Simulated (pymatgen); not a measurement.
# Neutron powder lines of LaFeSi

LaFeSi, tetragonal, space group P4/nmm (No. 129), with a = 4.140 Å and c = 7.306 Å (computed by DFT). The neutron powder pattern was calculated from the crystal structure from 10° to 90° for neutrons of 2.0775 Å (kinematic theory, the nuclei alone scatter, B factors of 0.3 to 0.5 Å²). Lines under 0.5 % of the strongest are left out.

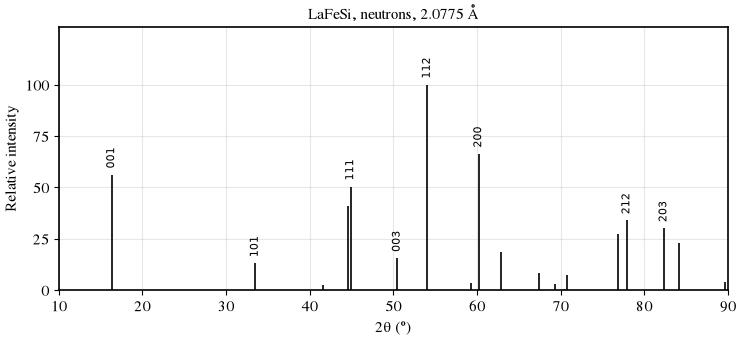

The strongest line is (112) at 2θ = 54.09°, which by Bragg's law belongs to a spacing of 2.285 Å. The next strongest, (200) at 60.23°, reaches 66 % of it. The lines (001), (003) and (004) are orders of reflection by the same planes, stacked along the long c axis. Towards low angles the pattern ends with (001) at 16.35°, from planes 7.306 Å apart.

The nine strongest lines:

| 2θ (°) | d (Å) | hkl | planes | relative intensity |
| --- | --- | --- | --- | --- |
| 16.35 | 7.306 | 001 | 2 | 56 |
| 44.57 | 2.739 | 102 | 8 | 41 |
| 44.94 | 2.718 | 111 | 8 | 50 |
| 54.09 | 2.285 | 112 | 8 | 100 |
| 60.23 | 2.070 | 200 | 4 | 66 |
| 76.86 | 1.671 | 104 | 8 | 27 |
| 77.94 | 1.652 | 212 | 16 | 34 |
| 82.38 | 1.577 | 203 | 8 | 30 |
| 84.18 | 1.550 | 114 | 8 | 23 |

The run (pymatgen, neutron powder pattern, LaFeSi) took 1.7 s on 1 thread of Arm Neoverse V1, shared host.
